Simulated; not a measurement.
# AlGeH2 (doublet): wB97M-V, B2PLYP, RPA-PBE over vertical spin and charge gaps and displaced geometries, cc-pVDZ

How well do these functionals follow the top wave-function level for AlGeH2 (doublet) over vertical spin and charge gaps and displaced geometries?

Method: cc-pVDZ, all electrons in the functionals, frozen cores in the correlation of double hybrids and RPA; program: unnamed code, Gaussian basis.

The runs, in order: wB97M-V, B2PLYP, RPA-PBE, at charge 0, doublet; charge 0, quartet; charge 1, singlet; charge 1, triplet; displaced geometry v1; displaced geometry v2.

28 further runs of the same task are left out: 2 for a known fault of the program, 15 that didn't finish, 11 set aside as unsound or not needed. Runs told in other sessions of the task aren't counted.

### 1 What is computed

The geometry is a PBE0/def2-TZVP stationary point (not a proven minimum). No spin-orbit coupling is included. The filled d shell of Ge may be among the frozen orbitals whatever the setting's name suggests.

4 atoms, charge 0, spin multiplicity 2.

Atoms are counted from 1 here; the program's logs count them from 0.

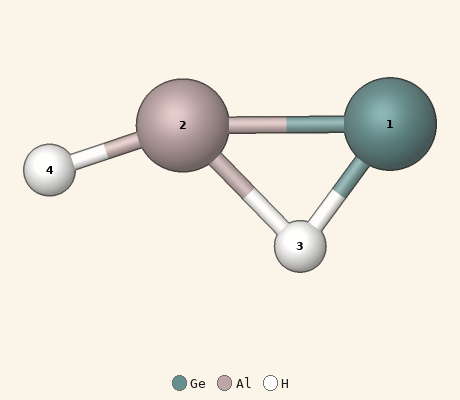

The structure; germanium teal, aluminium light grey, hydrogen white; atoms are numbered from 1 in the order of the file.

No dispersion term is added; wB97M-V holds VV10 nonlocal correlation.

The geometry shown and the zero of energy belong to the point charge 0, doublet. The yardstick, UCCSDT(Q), and other wave-function levels (R restricted, U unrestricted, valence and pair active spaces) come from earlier runs.

### 2 wB97M-V, charge 0, doublet

in.yaml

```yaml
crystal:
  periodic: [false, false, false]
  atoms:
    - {symbol: Ge, position_ang: [0.000000, 0.003318, 0.673029]}
    - {symbol: Al, position_ang: [0.000000, -0.073496, -1.676950]}
    - {symbol: H, position_ang: [0.000000, 1.354593, -0.403542]}
    - {symbol: H, position_ang: [0.000000, 0.373709, -3.209907]}
basis:
  gaussian: {orbitals: cc-pVDZ}
magnetization: {spin_polarized: true, initial_magnetization: 1}
hamiltonian: {xc: {name: wB97M-V}}
output: {forces: true, orbitals: {seedname: orbitals}}
```

Run with:

```console
> dft run in.yaml --threads 1 --pin off --events-out ev --progress --plain --max-ram 2393MiB
```

The program printed (excerpt; [...] marks lines left out):

```text
Functional definition: wB97M-V
  name "wB97M-V"
  cite "Mardirossian & Head-Gordon, J. Chem. Phys. 144, 214110 (2016) doi:10.1063/1.4952647"
  cite "Becke, J. Chem. Phys. 107, 8554 (1997) doi:10.1063/1.475007"
  cite "Vydrov & Van Voorhis, J. Chem. Phys. 133, 244103 (2010) doi:10.1063/1.3521275"
  # Of w^i u^j: cxij and so on, Table III.
[...]
  gx(w, u) = 1 - cx + cx01*u + cx10*w
  gss(w, u) = css00 + css04*u^4 + css10*w + css20*w^2 + css43*w^4*u^3
  gos(w, u) = cos00 + cos10*w + (cos20 + cos21*u)*w^2 + (cos60 + cos61*u)*w^6
[...]
      + integral(e_c_pw_mod_opposite_spin*gos(b97_w_opposite, b97_u_opposite)) + vv10(b, c)
596 factors; integrals over basis functions are off by at most 1.1e-3 eV
186 factors; integrals over basis functions are off by at most 1.1e-5 eV
[...]
mean field -63141.36527092 eV, -2320.4023749518 hartree, gradient 6.5e-5 eV, S^2 0.752233; 0 other end points of the search recorded, 0 dependent functions left out
[...]
reference -63141.36530982 eV, -2320.4023763812 hartree; 24, 23 occupied and 31, 32 virtual orbitals, 596 factors
Total energy: -63141.36530982 eV, -2320.4023763812 hartree
Atom 0 at     0.000000     0.003318     0.673029 Å, force    -0.000000    -0.012739     0.050007 eV/Å
Atom 1 at     0.000000    -0.073496    -1.676950 Å, force     0.000000    -0.068633    -0.125845 eV/Å
Atom 2 at     0.000000     1.354593    -0.403542 Å, force    -0.000000     0.084672     0.046044 eV/Å
Atom 3 at     0.000000     0.373709    -3.209907 Å, force     0.000000    -0.003300     0.029794 eV/Å
Dipole moment:     0.000000    -0.091033    -0.297680 e Å
```

It took 17 s on 1 thread of Arm Neoverse V1, shared host; peak memory 0.25 GiB.

From the report: ⟨S²⟩ of the determinant 0.752 (pure doublet: 0.75).

### 3 wB97M-V, charge 0, quartet

in.yaml: that of step 2 with these lines changed.

```diff
@@ -9,3 +9,3 @@
   gaussian: {orbitals: cc-pVDZ}
-magnetization: {spin_polarized: true, initial_magnetization: 1}
+magnetization: {spin_polarized: true, initial_magnetization: 3}
 hamiltonian: {xc: {name: wB97M-V}}
```

Same command.

The program printed (excerpt; [...] marks lines left out):

```text
Functional definition: wB97M-V
  name "wB97M-V"
  cite "Mardirossian & Head-Gordon, J. Chem. Phys. 144, 214110 (2016) doi:10.1063/1.4952647"
  cite "Becke, J. Chem. Phys. 107, 8554 (1997) doi:10.1063/1.475007"
  cite "Vydrov & Van Voorhis, J. Chem. Phys. 133, 244103 (2010) doi:10.1063/1.3521275"
  # Of w^i u^j: cxij and so on, Table III.
[...]
  gx(w, u) = 1 - cx + cx01*u + cx10*w
  gss(w, u) = css00 + css04*u^4 + css10*w + css20*w^2 + css43*w^4*u^3
  gos(w, u) = cos00 + cos10*w + (cos20 + cos21*u)*w^2 + (cos60 + cos61*u)*w^6
[...]
      + integral(e_c_pw_mod_opposite_spin*gos(b97_w_opposite, b97_u_opposite)) + vv10(b, c)
596 factors; integrals over basis functions are off by at most 1.1e-3 eV
186 factors; integrals over basis functions are off by at most 1.1e-5 eV
[...]
mean field -63138.46769379 eV, -2320.2958909561 hartree, gradient 1.2e-5 eV, S^2 3.754197; 3 other end points of the search recorded, 0 dependent functions left out
[...]
reference -63138.46773081 eV, -2320.2958923167 hartree; 25, 22 occupied and 30, 33 virtual orbitals, 596 factors
Total energy: -63138.46773081 eV, -2320.2958923167 hartree
Atom 0 at     0.000000     0.003318     0.673029 Å, force    -0.000000     0.532258     2.465153 eV/Å
Atom 1 at     0.000000    -0.073496    -1.676950 Å, force    -0.000000    -1.020431    -1.868807 eV/Å
Atom 2 at     0.000000     1.354593    -0.403542 Å, force     0.000000    -0.403900    -0.564506 eV/Å
Atom 3 at     0.000000     0.373709    -3.209907 Å, force     0.000000     0.892073    -0.031840 eV/Å
Dipole moment:     0.000000     0.151128     0.068290 e Å
```

Run time: 23 s. Hardware: 1 thread of Arm Neoverse V1, shared host; peak memory 0.25 GiB.

From the report: ⟨S²⟩ of the determinant 3.754 (pure quartet: 3.75).

From charge 0, doublet: +279.6 kJ/mol.

### 4 wB97M-V, charge 1, singlet

in.yaml: that of step 3 with these lines changed.

```diff
@@ -9,3 +9,4 @@
   gaussian: {orbitals: cc-pVDZ}
-magnetization: {spin_polarized: true, initial_magnetization: 3}
+total_charge: 1
+magnetization: {spin_polarized: true, initial_magnetization: 0}
 hamiltonian: {xc: {name: wB97M-V}}
```

Launched as before.

The program printed (excerpt; [...] marks lines left out):

```text
Functional definition: wB97M-V
  name "wB97M-V"
  cite "Mardirossian & Head-Gordon, J. Chem. Phys. 144, 214110 (2016) doi:10.1063/1.4952647"
  cite "Becke, J. Chem. Phys. 107, 8554 (1997) doi:10.1063/1.475007"
  cite "Vydrov & Van Voorhis, J. Chem. Phys. 133, 244103 (2010) doi:10.1063/1.3521275"
  # Of w^i u^j: cxij and so on, Table III.
[...]
  gx(w, u) = 1 - cx + cx01*u + cx10*w
  gss(w, u) = css00 + css04*u^4 + css10*w + css20*w^2 + css43*w^4*u^3
  gos(w, u) = cos00 + cos10*w + (cos20 + cos21*u)*w^2 + (cos60 + cos61*u)*w^6
[...]
      + integral(e_c_pw_mod_opposite_spin*gos(b97_w_opposite, b97_u_opposite)) + vv10(b, c)
596 factors; integrals over basis functions are off by at most 1.1e-3 eV
186 factors; integrals over basis functions are off by at most 1.1e-5 eV
[...]
mean field -63133.91121271 eV, -2320.1284433652 hartree, gradient 7.9e-6 eV, S^2 0.000000; 1 other end points of the search recorded, 0 dependent functions left out
[...]
reference -63133.91125478 eV, -2320.1284449110 hartree; 23, 23 occupied and 32, 32 virtual orbitals, 596 factors
Total energy: -63133.91125478 eV, -2320.1284449110 hartree
Atom 0 at     0.000000     0.003318     0.673029 Å, force    -0.000000     0.149233     1.493323 eV/Å
Atom 1 at     0.000000    -0.073496    -1.676950 Å, force     0.000000    -0.119318    -2.239803 eV/Å
Atom 2 at     0.000000     1.354593    -0.403542 Å, force    -0.000000     0.148333     0.371387 eV/Å
Atom 3 at     0.000000     0.373709    -3.209907 Å, force     0.000000    -0.178248     0.375093 eV/Å
Dipole moment:     0.000000    -0.130098    -0.588407 e Å
```

Wall time 18 s (1 thread of Arm Neoverse V1, shared host); peak memory 0.25 GiB.

From the report: ⟨S²⟩ of the determinant 0.000 (pure singlet: 0.00).

From charge 0, doublet: +719.2 kJ/mol.

### 5 wB97M-V, charge 1, triplet

in.yaml: that of step 4 with these lines changed.

```diff
@@ -10,3 +10,3 @@
 total_charge: 1
-magnetization: {spin_polarized: true, initial_magnetization: 0}
+magnetization: {spin_polarized: true, initial_magnetization: 2}
 hamiltonian: {xc: {name: wB97M-V}}
```

Same command.

The program printed (excerpt; [...] marks lines left out):

```text
Functional definition: wB97M-V
  name "wB97M-V"
  cite "Mardirossian & Head-Gordon, J. Chem. Phys. 144, 214110 (2016) doi:10.1063/1.4952647"
  cite "Becke, J. Chem. Phys. 107, 8554 (1997) doi:10.1063/1.475007"
  cite "Vydrov & Van Voorhis, J. Chem. Phys. 133, 244103 (2010) doi:10.1063/1.3521275"
  # Of w^i u^j: cxij and so on, Table III.
[...]
  gx(w, u) = 1 - cx + cx01*u + cx10*w
  gss(w, u) = css00 + css04*u^4 + css10*w + css20*w^2 + css43*w^4*u^3
  gos(w, u) = cos00 + cos10*w + (cos20 + cos21*u)*w^2 + (cos60 + cos61*u)*w^6
[...]
      + integral(e_c_pw_mod_opposite_spin*gos(b97_w_opposite, b97_u_opposite)) + vv10(b, c)
596 factors; integrals over basis functions are off by at most 1.1e-3 eV
186 factors; integrals over basis functions are off by at most 1.1e-5 eV
[...]
mean field -63132.98767630 eV, -2320.0945040280 hartree, gradient 8.0e-5 eV, S^2 2.007464; 0 other end points of the search recorded, 0 dependent functions left out
[...]
reference -63132.98771594 eV, -2320.0945054847 hartree; 24, 22 occupied and 31, 33 virtual orbitals, 596 factors
Total energy: -63132.98771594 eV, -2320.0945054847 hartree
Atom 0 at     0.000000     0.003318     0.673029 Å, force    -0.000000    -0.297935     1.006360 eV/Å
Atom 1 at     0.000000    -0.073496    -1.676950 Å, force     0.000000     1.071828    -0.775218 eV/Å
Atom 2 at     0.000000     1.354593    -0.403542 Å, force    -0.000000    -0.376585    -0.555190 eV/Å
Atom 3 at     0.000000     0.373709    -3.209907 Å, force     0.000000    -0.397309     0.324048 eV/Å
Dipole moment:     0.000000    -0.097923    -0.762313 e Å
```

It took 16 s on 1 thread of Arm Neoverse V1, shared host; peak memory 0.25 GiB.

From the report: ⟨S²⟩ of the determinant 2.007 (pure triplet: 2.00).

From charge 0, doublet: +808.3 kJ/mol.

### 6 wB97M-V, displaced geometry v1

in.yaml

```yaml
crystal:
  periodic: [false, false, false]
  atoms:
    - {symbol: Ge, position_ang: [0.000306, 0.007370, 0.676761]}
    - {symbol: Al, position_ang: [-0.000528, -0.085587, -1.684371]}
    - {symbol: H, position_ang: [0.047436, 1.401812, -0.453577]}
    - {symbol: H, position_ang: [-0.055340, 0.358114, -3.230139]}
basis:
  gaussian: {orbitals: cc-pVDZ}
magnetization: {spin_polarized: true, initial_magnetization: 1}
hamiltonian: {xc: {name: wB97M-V}}
output: {orbitals: {seedname: orbitals}}
```

Same command.

The program printed (excerpt; [...] marks lines left out):

```text
Functional definition: wB97M-V
  name "wB97M-V"
  cite "Mardirossian & Head-Gordon, J. Chem. Phys. 144, 214110 (2016) doi:10.1063/1.4952647"
  cite "Becke, J. Chem. Phys. 107, 8554 (1997) doi:10.1063/1.475007"
  cite "Vydrov & Van Voorhis, J. Chem. Phys. 133, 244103 (2010) doi:10.1063/1.3521275"
  # Of w^i u^j: cxij and so on, Table III.
[...]
  gx(w, u) = 1 - cx + cx01*u + cx10*w
  gss(w, u) = css00 + css04*u^4 + css10*w + css20*w^2 + css43*w^4*u^3
  gos(w, u) = cos00 + cos10*w + (cos20 + cos21*u)*w^2 + (cos60 + cos61*u)*w^6
[...]
      + integral(e_c_pw_mod_opposite_spin*gos(b97_w_opposite, b97_u_opposite)) + vv10(b, c)
596 factors; integrals over basis functions are off by at most 1.4e-3 eV
185 factors; integrals over basis functions are off by at most 1.1e-5 eV
[...]
mean field -63141.35006123 eV, -2320.4018160059 hartree, gradient 7.0e-5 eV, S^2 0.752327; 0 other end points of the search recorded, 0 dependent functions left out
reference -63141.35010020 eV, -2320.4018174380 hartree; 24, 23 occupied and 31, 32 virtual orbitals, 596 factors
Total energy: -63141.35010020 eV, -2320.4018174380 hartree
```

Wall time 14 s (1 thread of Arm Neoverse V1, shared host); peak memory 0.25 GiB.

From the report: ⟨S²⟩ of the determinant 0.752 (pure doublet: 0.75).

From charge 0, doublet: +1.5 kJ/mol.

### 7 wB97M-V, displaced geometry v2

in.yaml

```yaml
crystal:
  periodic: [false, false, false]
  atoms:
    - {symbol: Ge, position_ang: [0.044695, 0.002120, 0.669703]}
    - {symbol: Al, position_ang: [-0.120179, -0.066320, -1.668682]}
    - {symbol: H, position_ang: [-0.043559, 1.329345, -0.403455]}
    - {symbol: H, position_ang: [0.039550, 0.293191, -3.191605]}
basis:
  gaussian: {orbitals: cc-pVDZ}
magnetization: {spin_polarized: true, initial_magnetization: 1}
hamiltonian: {xc: {name: wB97M-V}}
output: {forces: true, orbitals: {seedname: orbitals}}
```

Same command.

The program printed (excerpt; [...] marks lines left out):

```text
Functional definition: wB97M-V
  name "wB97M-V"
  cite "Mardirossian & Head-Gordon, J. Chem. Phys. 144, 214110 (2016) doi:10.1063/1.4952647"
  cite "Becke, J. Chem. Phys. 107, 8554 (1997) doi:10.1063/1.475007"
  cite "Vydrov & Van Voorhis, J. Chem. Phys. 133, 244103 (2010) doi:10.1063/1.3521275"
  # Of w^i u^j: cxij and so on, Table III.
[...]
  gx(w, u) = 1 - cx + cx01*u + cx10*w
  gss(w, u) = css00 + css04*u^4 + css10*w + css20*w^2 + css43*w^4*u^3
  gos(w, u) = cos00 + cos10*w + (cos20 + cos21*u)*w^2 + (cos60 + cos61*u)*w^6
[...]
      + integral(e_c_pw_mod_opposite_spin*gos(b97_w_opposite, b97_u_opposite)) + vv10(b, c)
596 factors; integrals over basis functions are off by at most 1.2e-3 eV
185 factors; integrals over basis functions are off by at most 1.0e-5 eV
[...]
mean field -63141.34167729 eV, -2320.4015079020 hartree, gradient 2.2e-5 eV, S^2 0.752241; 0 other end points of the search recorded, 0 dependent functions left out
[...]
reference -63141.34171619 eV, -2320.4015093313 hartree; 24, 23 occupied and 31, 32 virtual orbitals, 596 factors
Total energy: -63141.34171619 eV, -2320.4015093313 hartree
Atom 0 at     0.044695     0.002120     0.669703 Å, force    -0.058738    -0.137436     0.161935 eV/Å
Atom 1 at    -0.120179    -0.066320    -1.668682 Å, force     0.077539    -0.323866     0.114523 eV/Å
Atom 2 at    -0.043559     1.329345    -0.403455 Å, force     0.033223     0.329414    -0.016548 eV/Å
Atom 3 at     0.039550     0.293191    -3.191605 Å, force    -0.052024     0.131888    -0.259910 eV/Å
Dipole moment:    -0.049004    -0.063491    -0.310799 e Å
```

It took 18 s on 1 thread of Arm Neoverse V1, shared host; peak memory 0.25 GiB.

From the report: ⟨S²⟩ of the determinant 0.752 (pure doublet: 0.75).

From charge 0, doublet: +2.3 kJ/mol.

### 8 B2PLYP, charge 0, doublet

in.yaml

```yaml
crystal:
  periodic: [false, false, false]
  atoms:
    - {symbol: Ge, position_ang: [0.000000, 0.003318, 0.673029]}
    - {symbol: Al, position_ang: [0.000000, -0.073496, -1.676950]}
    - {symbol: H, position_ang: [0.000000, 1.354593, -0.403542]}
    - {symbol: H, position_ang: [0.000000, 0.373709, -3.209907]}
basis:
  gaussian: {orbitals: cc-pVDZ}
magnetization: {spin_polarized: true, initial_magnetization: 1}
hamiltonian: {xc: {name: B2PLYP}}
correlation: {electrons: outside_noble_gas}
```

Launched as before.

The program printed (excerpt; [...] marks lines left out):

```text
Functional definition: B2PLYP
  name "B2PLYP"
  cite "Grimme, J. Chem. Phys. 124, 034108 (2006) doi:10.1063/1.2148954"
  cite "Becke, Phys. Rev. A 38, 3098 (1988) doi:10.1103/PhysRevA.38.3098"
  cite "Lee, Yang & Parr, Phys. Rev. B 37, 785 (1988) doi:10.1103/PhysRevB.37.785"
[...]
596 factors; integrals over basis functions are off by at most 1.1e-3 eV
[...]
mean field -63129.07203254 eV, -2319.9506067741 hartree, gradient 4.3e-6 eV, S^2 0.754427; 0 other end points of the search recorded, 0 dependent functions left out
19 core orbitals not correlated: weight in the atoms' cores, before any rotation towards them, 0.999 or more for the frozen orbitals, at most 0.000 for the correlated occupied ones
reference -63129.07216604 eV, -2319.9506116800 hartree; 5, 4 occupied and 31, 32 virtual orbitals, 596 factors
second order -4.85069448 eV of doubles, -0.00000000 eV of singles
Total energy: -63130.38185355 eV, -2319.9987418083 hartree
```

Wall time 3 s (1 thread of Arm Neoverse V1, shared host).

From the report: ⟨S²⟩ of the determinant 0.754 (pure doublet: 0.75).

### 9 B2PLYP, charge 0, quartet

in.yaml: that of step 8 with these lines changed.

```diff
@@ -9,3 +9,3 @@
   gaussian: {orbitals: cc-pVDZ}
-magnetization: {spin_polarized: true, initial_magnetization: 1}
+magnetization: {spin_polarized: true, initial_magnetization: 3}
 hamiltonian: {xc: {name: B2PLYP}}
```

The command is unchanged.

The program printed (excerpt; [...] marks lines left out):

```text
Functional definition: B2PLYP
  name "B2PLYP"
  cite "Grimme, J. Chem. Phys. 124, 034108 (2006) doi:10.1063/1.2148954"
  cite "Becke, Phys. Rev. A 38, 3098 (1988) doi:10.1103/PhysRevA.38.3098"
  cite "Lee, Yang & Parr, Phys. Rev. B 37, 785 (1988) doi:10.1103/PhysRevB.37.785"
[...]
596 factors; integrals over basis functions are off by at most 1.1e-3 eV
[...]
mean field -63126.40765869 eV, -2319.8526928408 hartree, gradient 2.1e-6 eV, S^2 3.758360; 4 other end points of the search recorded, 0 dependent functions left out
19 core orbitals not correlated: weight in the atoms' cores, before any rotation towards them, 0.999 or more for the frozen orbitals, at most 0.000 for the correlated occupied ones
reference -63126.40779111 eV, -2319.8526977074 hartree; 6, 3 occupied and 30, 33 virtual orbitals, 596 factors
second order -4.15930150 eV of doubles, -0.00000000 eV of singles
Total energy: -63127.53080252 eV, -2319.8939676153 hartree
```

Run time: 4.5 s. Hardware: 1 thread of Arm Neoverse V1, shared host.

From the report: ⟨S²⟩ of the determinant 3.758 (pure quartet: 3.75).

From charge 0, doublet: +275.1 kJ/mol.

### 10 B2PLYP, charge 1, singlet

in.yaml: that of step 9 with these lines changed.

```diff
@@ -9,3 +9,4 @@
   gaussian: {orbitals: cc-pVDZ}
-magnetization: {spin_polarized: true, initial_magnetization: 3}
+total_charge: 1
+magnetization: {spin_polarized: true, initial_magnetization: 0}
 hamiltonian: {xc: {name: B2PLYP}}
```

Same command.

The program printed (excerpt; [...] marks lines left out):

```text
Functional definition: B2PLYP
  name "B2PLYP"
  cite "Grimme, J. Chem. Phys. 124, 034108 (2006) doi:10.1063/1.2148954"
  cite "Becke, Phys. Rev. A 38, 3098 (1988) doi:10.1103/PhysRevA.38.3098"
  cite "Lee, Yang & Parr, Phys. Rev. B 37, 785 (1988) doi:10.1103/PhysRevB.37.785"
[...]
596 factors; integrals over basis functions are off by at most 1.1e-3 eV
[...]
mean field -63121.76303621 eV, -2319.6820061130 hartree, gradient 2.8e-9 eV, S^2 0.001625; 4 other end points of the search recorded, 0 dependent functions left out
19 core orbitals not correlated: weight in the atoms' cores, before any rotation towards them, 1.000 or more for the frozen orbitals, at most 0.000 for the correlated occupied ones
reference -63121.76317120 eV, -2319.6820110739 hartree; 4, 4 occupied and 32, 32 virtual orbitals, 596 factors
second order -4.19820777 eV of doubles, -0.00000000 eV of singles
Total energy: -63122.89668730 eV, -2319.7236670222 hartree
```

It took 17 s on 1 thread of Arm Neoverse V1, shared host.

From the report: ⟨S²⟩ of the determinant 0.002 (pure singlet: 0.00).

From charge 0, doublet: +722.2 kJ/mol.

### 11 B2PLYP, charge 1, triplet

in.yaml: that of step 10 with these lines changed.

```diff
@@ -10,3 +10,3 @@
 total_charge: 1
-magnetization: {spin_polarized: true, initial_magnetization: 0}
+magnetization: {spin_polarized: true, initial_magnetization: 2}
 hamiltonian: {xc: {name: B2PLYP}}
```

The command is unchanged.

The program printed (excerpt; [...] marks lines left out):

```text
Functional definition: B2PLYP
  name "B2PLYP"
  cite "Grimme, J. Chem. Phys. 124, 034108 (2006) doi:10.1063/1.2148954"
  cite "Becke, Phys. Rev. A 38, 3098 (1988) doi:10.1103/PhysRevA.38.3098"
  cite "Lee, Yang & Parr, Phys. Rev. B 37, 785 (1988) doi:10.1103/PhysRevB.37.785"
[...]
596 factors; integrals over basis functions are off by at most 1.1e-3 eV
[...]
mean field -63121.03447674 eV, -2319.6552320463 hartree, gradient 3.7e-6 eV, S^2 2.013023; 0 other end points of the search recorded, 0 dependent functions left out
19 core orbitals not correlated: weight in the atoms' cores, before any rotation towards them, 1.000 or more for the frozen orbitals, at most 0.000 for the correlated occupied ones
reference -63121.03461247 eV, -2319.6552370345 hartree; 5, 3 occupied and 31, 33 virtual orbitals, 596 factors
second order -3.89728092 eV of doubles, -0.00000000 eV of singles
Total energy: -63122.08687832 eV, -2319.6939070912 hartree
```

Wall time 3 s (1 thread of Arm Neoverse V1, shared host).

From the report: ⟨S²⟩ of the determinant 2.013 (pure triplet: 2.00).

From charge 0, doublet: +800.3 kJ/mol.

### 12 B2PLYP, displaced geometry v1

in.yaml

```yaml
crystal:
  periodic: [false, false, false]
  atoms:
    - {symbol: Ge, position_ang: [0.000306, 0.007370, 0.676761]}
    - {symbol: Al, position_ang: [-0.000528, -0.085587, -1.684371]}
    - {symbol: H, position_ang: [0.047436, 1.401812, -0.453577]}
    - {symbol: H, position_ang: [-0.055340, 0.358114, -3.230139]}
basis:
  gaussian: {orbitals: cc-pVDZ}
magnetization: {spin_polarized: true, initial_magnetization: 1}
hamiltonian: {xc: {name: B2PLYP}}
correlation: {electrons: outside_noble_gas}
```

Same command.

The program printed (excerpt; [...] marks lines left out):

```text
Functional definition: B2PLYP
  name "B2PLYP"
  cite "Grimme, J. Chem. Phys. 124, 034108 (2006) doi:10.1063/1.2148954"
  cite "Becke, Phys. Rev. A 38, 3098 (1988) doi:10.1103/PhysRevA.38.3098"
  cite "Lee, Yang & Parr, Phys. Rev. B 37, 785 (1988) doi:10.1103/PhysRevB.37.785"
[...]
596 factors; integrals over basis functions are off by at most 1.4e-3 eV
[...]
mean field -63129.06057028 eV, -2319.9501855437 hartree, gradient 5.6e-6 eV, S^2 0.754502; 2 other end points of the search recorded, 0 dependent functions left out
19 core orbitals not correlated: weight in the atoms' cores, before any rotation towards them, 1.000 or more for the frozen orbitals, at most 0.000 for the correlated occupied ones
reference -63129.06070376 eV, -2319.9501904491 hartree; 5, 4 occupied and 31, 32 virtual orbitals, 596 factors
second order -4.85566292 eV of doubles, -0.00000000 eV of singles
Total energy: -63130.37173275 eV, -2319.9983698758 hartree
```

Run time: 3.7 s. Hardware: 1 thread of Arm Neoverse V1, shared host.

From the report: ⟨S²⟩ of the determinant 0.755 (pure doublet: 0.75).

From charge 0, doublet: +1.0 kJ/mol.

(Part 1 of 2 ends here.)
